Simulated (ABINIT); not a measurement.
# Phonons of Pb

Lead (Pb, space group Fm3̄m, No. 225); a = 4.931 Å. The plot shows phonons computed with PBEsol in ABINIT by density-functional perturbation theory on 4 × 4 × 4 wavevectors (a plane-wave cutoff of 694 eV and 12 × 12 × 12 k-points), at the computed lattice constants. The density of states is smoothed a little.

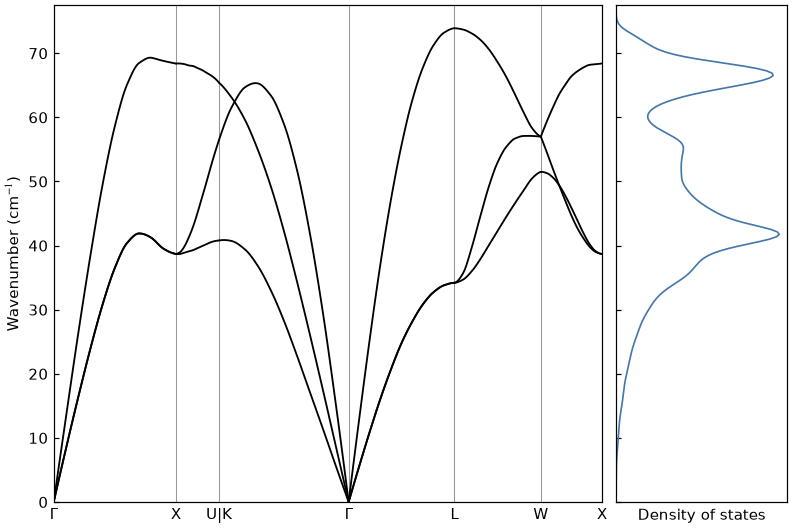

One atom in the primitive cell leaves just the three acoustic branches. The highest frequency on these lines is 73.9 cm⁻¹, at L. Half of the modes lie below 47.0 cm⁻¹. Along Γ–X, for example, the two lowest branches coincide: they are the transverse acoustic pair, which reaches 38.7 cm⁻¹ at X. The slopes of the acoustic branches next to Γ give speeds of sound towards X of 1.2 km/s for the two transverse waves and 2.0 km/s for the longitudinal one.

Measured cost of this study's runs, whether or not they are used above (ABINIT, PBEsol, Pb, 1 atom, k-mesh 12×12×12, cutoff 25.5 Ha), on shared hosts:

| run | q-mesh | hardware | wall time |
| --- | --- | --- | --- |
| single point | – | 4 MPI ranks of Intel Xeon Platinum 8375C at 2.90GHz (Ice Lake) | 9.6 s |
| phonons by linear response | 4×4×4 | 4 MPI ranks of Intel Xeon Platinum 8375C at 2.90GHz (Ice Lake) | 32 min |
| phonon dispersion | 4×4×4 | 1 thread of Intel Xeon Platinum 8375C at 2.90GHz (Ice Lake) | 0.61 s |

Each time is that of one step. Some steps read the files of earlier runs, which need not all be listed here.
